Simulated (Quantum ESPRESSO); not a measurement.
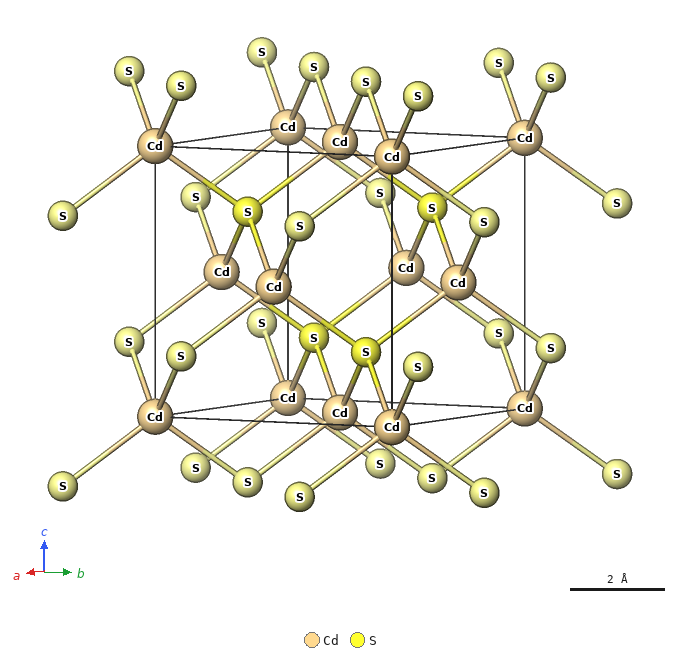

Figure 1. The structure as given in the input (ball-and-stick view of the cell 4 times as large as that of the calculation, set on its symmetry axes, seen at an oblique angle; neighbours outside the cell are drawn fainter). An atom can appear more than once, as a periodic image. Near neighbours in the periodic cell (some may lie outside the picture): Cd has 4 S at 2.53 Å; S has 4 Cd at 2.53 Å.

# Relaxation of cell and atoms, with input and output: CdS (part 1 of 3)

- system: CdS (2 atoms in the cell)
- method: Kohn-Sham DFT of a periodic cell, PBEsol, GBRV 1.5 PBEsol, no spin polarisation (Quantum ESPRESSO 7.5)

The structure derives from an entry of the Crystallography Open Database.

### Output
```
This program is part of the open-source Quantum ESPRESSO suite
     for quantum simulation of materials; please cite
         "P. Giannozzi et al., J. Phys.:Condens. Matter 21 395502 (2009);
         "P. Giannozzi et al., J. Phys.:Condens. Matter 29 465901 (2017);
         "P. Giannozzi et al., J. Chem. Phys. 152 154105 (2020);
          URL
     in publications or presentations arising from this work. More details at

     Message from routine setup:
     using ibrav=0 with symmetry is DISCOURAGED, use correct ibrav instead

     G-vector sticks info
     --------------------
     sticks:   dense  smooth     PW     G-vecs:    dense   smooth      PW
     Sum        1507     745    235                38709    13635    2277

     Using Slab Decomposition

     bravais-lattice index     =            0
     lattice parameter (alat)  =       7.7943  a.u.
     unit-cell volume          =     334.8209 (a.u.)^3
     number of atoms/cell      =            2
     number of atomic types    =            2
     number of electrons       =        18.00
     number of Kohn-Sham states=           15
     kinetic-energy cutoff     =      45.0000  Ry
     charge density cutoff     =     360.0000  Ry
     scf convergence threshold =      4.0E-10
     mixing beta               =       0.5000
     number of iterations used =            8  plain     mixing
     energy convergence thresh.=      1.0E-05
     force convergence thresh. =      4.0E-04
     press convergence thresh. =      3.0E-01
     Exchange-correlation= SLA  PW   PSX  PSC
                           (   1   4  10   8   0   0   0)
     nstep                     =           40

     celldm(1)=   7.794277  celldm(2)=   0.000000  celldm(3)=   0.000000
     celldm(4)=   0.000000  celldm(5)=   0.000000  celldm(6)=   0.000000

     crystal axes: (cart. coord. in units of alat)
               a(1) = (   0.000000   0.707107   0.707107 )
               a(2) = (   0.707107   0.000000   0.707107 )
               a(3) = (   0.707107   0.707107   0.000000 )

     reciprocal axes: (cart. coord. in units 2 pi/alat)
               b(1) = ( -0.707107  0.707107  0.707107 )
               b(2) = (  0.707107 -0.707107  0.707107 )
               b(3) = (  0.707107  0.707107 -0.707107 )

     PseudoPot. # 1 for Cd read from file:
     cd_pbesol_v1.uspp.F.UPF
     Pseudo is Ultrasoft + core correction, Zval = 12.0
     Generated by new atomic code, or converted to UPF format
     Using radial grid of  889 points,  6 beta functions with:
                l(1) =   0
                l(2) =   0
                l(3) =   1
                l(4) =   1
                l(5) =   2
                l(6) =   2
     Q(r) pseudized with  6 coefficients,  rinner =    1.000   1.000   1.000
                                                       1.000   1.000

     PseudoPot. # 2 for S  read from file:
     s_pbesol_v1.4.uspp.F.UPF
     Pseudo is Ultrasoft + core correction, Zval =  6.0
     Generated by new atomic code, or converted to UPF format
     Using radial grid of  907 points,  6 beta functions with:
                l(1) =   0
                l(2) =   0
                l(3) =   1
                l(4) =   1
                l(5) =   2
                l(6) =   2
     Q(r) pseudized with  8 coefficients,  rinner =    1.300   1.300   1.300
                                                       1.300   1.300

     atomic species   valence    mass     pseudopotential
     Cd               12.00   112.41400     Cd( 1.00)
     S                 6.00    32.06000     S ( 1.00)

     24 Sym. Ops. (no inversion) found

   Cartesian axes

     site n.     atom                  positions (alat units)
         1        Cd     tau(   1) = (   0.0000000   0.0000000   0.0000000  )
         2        S      tau(   2) = (   1.0606602   1.0606602   1.0606602  )

     number of k points=    29  Fermi-Dirac smearing, width (Ry)=  0.0037
                       cart. coord. in units 2pi/alat
        k(    1) = (   0.0000000   0.0000000   0.0000000), wk =   0.0039062
        k(    2) = (   0.0883883   0.0883883  -0.0883883), wk =   0.0312500
        k(    3) = (   0.1767767   0.1767767  -0.1767767), wk =   0.0312500
        k(    4) = (   0.2651650   0.2651650  -0.2651650), wk =   0.0312500
        k(    5) = (  -0.3535534  -0.3535534   0.3535534), wk =   0.0156250
        k(    6) = (   0.1767767   0.0000000   0.0000000), wk =   0.0234375
        k(    7) = (   0.2651650   0.0883883  -0.0883883), wk =   0.0937500
        k(    8) = (   0.3535534   0.1767767  -0.1767767), wk =   0.0937500
        k(    9) = (  -0.2651650  -0.4419417   0.4419417), wk =   0.0937500
        k(   10) = (  -0.1767767  -0.3535534   0.3535534), wk =   0.0937500
        k(   11) = (  -0.0883883  -0.2651650   0.2651650), wk =   0.0937500
        k(   12) = (   0.0000000  -0.1767767   0.1767767), wk =   0.0468750
        k(   13) = (   0.3535534   0.0000000   0.0000000), wk =   0.0234375
        k(   14) = (   0.4419417   0.0883883  -0.0883883), wk =   0.0937500
        k(   15) = (  -0.1767767  -0.5303301   0.5303301), wk =   0.0937500
        k(   16) = (  -0.0883883  -0.4419417   0.4419417), wk =   0.0937500
        k(   17) = (   0.0000000  -0.3535534   0.3535534), wk =   0.0468750
        k(   18) = (   0.5303301  -0.0000000   0.0000000), wk =   0.0234375
        k(   19) = (  -0.0883883  -0.6187184   0.6187184), wk =   0.0937500
        k(   20) = (   0.0000000  -0.5303301   0.5303301), wk =   0.0468750
        k(   21) = (  -0.7071068   0.0000000   0.0000000), wk =   0.0117188
        k(   22) = (   0.3535534   0.1767767   0.0000000), wk =   0.0937500
        k(   23) = (  -0.2651650  -0.4419417   0.6187184), wk =   0.1875000
        k(   24) = (  -0.1767767  -0.3535534   0.5303301), wk =   0.0937500
        k(   25) = (  -0.1767767  -0.5303301   0.7071068), wk =   0.0937500
        k(   26) = (  -0.0883883  -0.4419417   0.6187184), wk =   0.1875000
        k(   27) = (   0.0000000  -0.3535534   0.5303301), wk =   0.0937500
        k(   28) = (  -0.7071068   0.1767767  -0.0000000), wk =   0.0468750
        k(   29) = (  -0.7071068   0.3535534   0.0000000), wk =   0.0234375

     Dense  grid:    38709 G-vectors     FFT dimensions: (  48,  48,  48)

     Smooth grid:    13635 G-vectors     FFT dimensions: (  36,  36,  36)

     Initial potential from superposition of free atoms

     starting charge      17.4999, renormalised to      18.0000

     negative rho (up, down):  1.967E-02 0.000E+00
     Starting wfcs are   13 randomized atomic wfcs +    2 random wfcs

     Self-consistent Calculation

     iteration #  1     ecut=    45.00 Ry     beta= 0.50
     Davidson diagonalization with overlap
     ethr =  1.00E-02,  avg # of iterations =  6.5

     Threshold (ethr) on eigenvalues was too large:
     Diagonalizing with lowered threshold

     Davidson diagonalization with overlap
     ethr =  6.09E-04,  avg # of iterations =  1.7

     negative rho (up, down):  1.912E-02 0.000E+00

     total energy              =    -138.55420887 Ry
     estimated scf accuracy    <       0.10625253 Ry

     iteration #  2     ecut=    45.00 Ry     beta= 0.50
     Davidson diagonalization with overlap
     ethr =  5.90E-04,  avg # of iterations =  2.1

     negative rho (up, down):  1.937E-02 0.000E+00

     total energy              =    -138.58531575 Ry
     estimated scf accuracy    <       0.01130888 Ry

     iteration #  3     ecut=    45.00 Ry     beta= 0.50
     Davidson diagonalization with overlap
     ethr =  6.28E-05,  avg # of iterations =  5.6

     negative rho (up, down):  1.952E-02 0.000E+00

     total energy              =    -138.58679363 Ry
     estimated scf accuracy    <       0.00102041 Ry

     iteration #  4     ecut=    45.00 Ry     beta= 0.50
     Davidson diagonalization with overlap
     ethr =  5.67E-06,  avg # of iterations =  4.6

     negative rho (up, down):  1.953E-02 0.000E+00

     total energy              =    -138.58688405 Ry
     estimated scf accuracy    <       0.00003686 Ry

     iteration #  5     ecut=    45.00 Ry     beta= 0.50
     Davidson diagonalization with overlap
     ethr =  2.05E-07,  avg # of iterations =  6.3

     negative rho (up, down):  1.955E-02 0.000E+00

     total energy              =    -138.58693068 Ry
     estimated scf accuracy    <       0.00000205 Ry

     iteration #  6     ecut=    45.00 Ry     beta= 0.50
     Davidson diagonalization with overlap
     ethr =  1.14E-08,  avg # of iterations =  4.5

     negative rho (up, down):  1.957E-02 0.000E+00

     total energy              =    -138.58693169 Ry
     estimated scf accuracy    <       0.00000041 Ry

     iteration #  7     ecut=    45.00 Ry     beta= 0.50
     Davidson diagonalization with overlap
     ethr =  2.28E-09,  avg # of iterations =  2.5

     negative rho (up, down):  1.957E-02 0.000E+00

     total energy              =    -138.58693177 Ry
     estimated scf accuracy    <       0.00000002 Ry

     iteration #  8     ecut=    45.00 Ry     beta= 0.50
     Davidson diagonalization with overlap
     ethr =  1.32E-10,  avg # of iterations =  5.1

     negative rho (up, down):  1.957E-02 0.000E+00

     End of self-consistent calculation

          k = 0.0000 0.0000 0.0000 (  1687 PWs)   bands (ev):

    -6.8857  -2.1985  -2.1985  -2.1985  -1.7090  -1.7090   5.5234   5.5234
     5.5234   6.4958  11.9135  11.9135  11.9135  16.7087  16.8788

          k = 0.0884 0.0884-0.0884 (  1720 PWs)   bands (ev):

    -6.8211  -2.1756  -2.1756  -2.1466  -1.7102  -1.7102   4.4551   5.3971
     5.3971   7.3664  11.6462  12.1148  12.1148  16.2690  16.2690

          k = 0.1768 0.1768-0.1768 (  1700 PWs)   bands (ev):

    -6.6636  -2.1262  -2.1262  -1.9568  -1.7049  -1.7049   2.9675   5.1131
     5.1131   8.1553  11.6483  12.4281  12.4281  16.0167  16.0167

          k = 0.2652 0.2652-0.2652 (  1700 PWs)   bands (ev):

    -6.5052  -2.0881  -2.0881  -1.6844  -1.6844  -1.5977   1.6433   4.8507
     4.8507   8.3753  12.3549  12.4564  12.4564  16.2397  16.8325

          k =-0.3536-0.3536 0.3536 (  1694 PWs)   bands (ev):

    -6.4398  -2.0765  -2.0765  -1.6706  -1.6706  -1.3290   1.0189   4.7467
     4.7467   8.3821  12.4041  12.4041  12.8198  16.3440  17.8122

          k = 0.1768 0.0000 0.0000 (  1720 PWs)   bands (ev):

    -6.7997  -2.1578  -2.1538  -2.1538  -1.7258  -1.6960   4.4551   5.1861
     5.1861   7.6730  11.2271  12.3679  12.3679  15.2393  16.9576

          k = 0.2652 0.0884-0.0884 (  1712 PWs)   bands (ev):

    -6.6735  -2.1242  -2.1007  -2.0199  -1.7292  -1.6835   3.3623   4.8563
     4.9140   8.4746  10.9579  12.5749  12.8072  14.8317  16.8098

          k = 0.3536 0.1768-0.1768 (  1713 PWs)   bands (ev):

    -6.5160  -2.0845  -2.0561  -1.7939  -1.6684  -1.6298   2.0772   4.5505
     4.6050   8.9106  11.4080  12.4527  12.9314  15.6346  17.2920

          k =-0.2652-0.4419 0.4419 (  1713 PWs)   bands (ev):

    -6.4204  -2.0648  -2.0419  -1.7140  -1.6672  -1.3195   1.2008   4.2439
     4.5582   8.9819  11.6598  12.7867  12.9825  16.4372  17.6956

          k =-0.1768-0.3536 0.3536 (  1708 PWs)   bands (ev):

    -6.4420  -2.0631  -2.0550  -1.6979  -1.6944  -1.4069   1.4068   4.1444
     4.7378   8.9921  11.7970  12.6863  12.7248  16.5507  17.0002

          k =-0.0884-0.2652 0.2652 (  1703 PWs)   bands (ev):

    -6.5682  -2.0958  -2.0821  -1.8335  -1.7228  -1.6548   2.4790   4.3264
     5.0556   8.8283  11.6510  12.2216  12.6005  15.4583  16.9538

          k = 0.0000-0.1768 0.1768 (  1727 PWs)   bands (ev):

    -6.7256  -2.1492  -2.1276  -2.0601  -1.7246  -1.6934   3.6772   4.8217
     5.3377   8.1263  11.3874  12.2996  12.3979  15.4411  16.2931

          k = 0.3536 0.0000 0.0000 (  1716 PWs)   bands (ev):

    -6.5915  -2.0367  -2.0367  -2.0332  -1.7286  -1.6646   3.1548   4.4701
     4.4701   8.9792  10.1951  13.5132  13.5132  13.7920  17.1712

          k = 0.4419 0.0884-0.0884 (  1701 PWs)   bands (ev):

    -6.4663  -2.0255  -1.9783  -1.8975  -1.6502  -1.6021   2.3411   4.0253
     4.1819   9.3955  10.2168  12.9817  13.9449  15.0013  17.5008

          k =-0.1768-0.5303 0.5303 (  1703 PWs)   bands (ev):

    -6.3726  -2.0240  -1.9571  -1.8040  -1.6554  -1.2979   1.5713   3.4989
     4.1353   9.5999  10.8834  12.9472  13.7988  15.7889  17.9163

          k =-0.0884-0.4419 0.4419 (  1712 PWs)   bands (ev):

    -6.3638  -2.0306  -1.9755  -1.7420  -1.6899  -1.2077   1.4382   3.1962
     4.3530   9.7862  11.2253  13.0335  13.4671  15.8659  16.6851

          k = 0.0000-0.3536 0.3536 (  1696 PWs)   bands (ev):

    -6.4441  -2.0451  -2.0303  -1.7381  -1.7214  -1.4640   1.9592   3.4275
     4.7290   9.6890  11.5143  12.0921  13.0752  15.6196  17.6659

          k = 0.5303-0.0000 0.0000 (  1700 PWs)   bands (ev):

    -6.3855  -1.9772  -1.9037  -1.9037  -1.6330  -1.4998   2.0258   3.8367
     3.8367   9.1108   9.8293  13.9530  15.0318  15.0318  17.4286

          k =-0.0884-0.6187 0.6187 (  1703 PWs)   bands (ev):

    -6.3230  -1.9845  -1.8744  -1.8546  -1.6340  -1.2766   1.6159   3.3972
     3.7442   9.2625  10.0809  13.9687  15.1564  15.7242  17.9114

          k = 0.0000-0.5303 0.5303 (  1710 PWs)   bands (ev):

    -6.3149  -2.0009  -1.9006  -1.8023  -1.6637  -1.1281   1.5014   2.9177
     3.9495   9.6156  10.8589  13.8404  14.4211  14.9457  17.3273

          k =-0.7071 0.0000 0.0000 (  1724 PWs)   bands (ev):

    -6.3020  -1.9884  -1.8428  -1.8428  -1.6199  -1.2671   1.4908   3.5887
     3.5887   8.9100   9.7627  14.5471  16.1577  16.1577  17.5529

          k = 0.3536 0.1768 0.0000 (  1705 PWs)   bands (ev):

    -6.5477  -2.0743  -2.0470  -1.8880  -1.7042  -1.6493   2.6619   4.0967
     4.7457   9.2372  10.7751  12.3613  13.3487  14.9035  17.3239

          k =-0.2652-0.4419 0.6187 (  1706 PWs)   bands (ev):

    -6.4229  -2.0378  -2.0109  -1.7795  -1.6752  -1.4228   1.7815   3.6410
     4.4306   9.7061  11.1576  12.1448  13.6507  15.6342  18.1213

          k =-0.1768-0.3536 0.5303 (  1704 PWs)   bands (ev):

    -6.3719  -2.0332  -1.9935  -1.7368  -1.6822  -1.2129   1.3143   3.5318
     4.2656   9.7788  11.1940  12.5974  13.7465  15.8447  17.5782

          k =-0.1768-0.5303 0.7071 (  1693 PWs)   bands (ev):

    -6.3733  -1.9857  -1.9543  -1.8409  -1.6499  -1.3800   1.8594   3.5182
     3.8934   9.7914  10.2541  12.8268  14.8332  15.2582  18.2046

          k =-0.0884-0.4419 0.6187 (  1702 PWs)   bands (ev):

    -6.3235  -1.9904  -1.9365  -1.7806  -1.6754  -1.1460   1.5277   3.0999
     3.7614  10.1393  10.8574  12.7698  14.2193  15.6460  17.9487

          k = 0.0000-0.3536 0.5303 (  1714 PWs)   bands (ev):

    -6.3440  -2.0040  -1.9613  -1.7541  -1.6950  -1.1833   1.5812   3.0187
     4.0305  10.3271  11.0832  12.2619  14.2307  15.4619  17.1144

          k =-0.7071 0.1768-0.0000 (  1694 PWs)   bands (ev):

    -6.3028  -1.9758  -1.8979  -1.8124  -1.6468  -1.1656   1.5118   3.3756
     3.4308   9.6299  10.2454  14.0263  14.3308  16.3200  18.2687

          k =-0.7071 0.3536 0.0000 (  1708 PWs)   bands (ev):
```

Time and hardware: the PBEsol cell relaxation behind this (2 atoms in its input) needed 65 s of wall time on one thread of Arm Neoverse V1. Launch command: `OMP_NUM_THREADS=1 pw.x -in pw.in > pw.out`. The host was shared, so the time is rough.
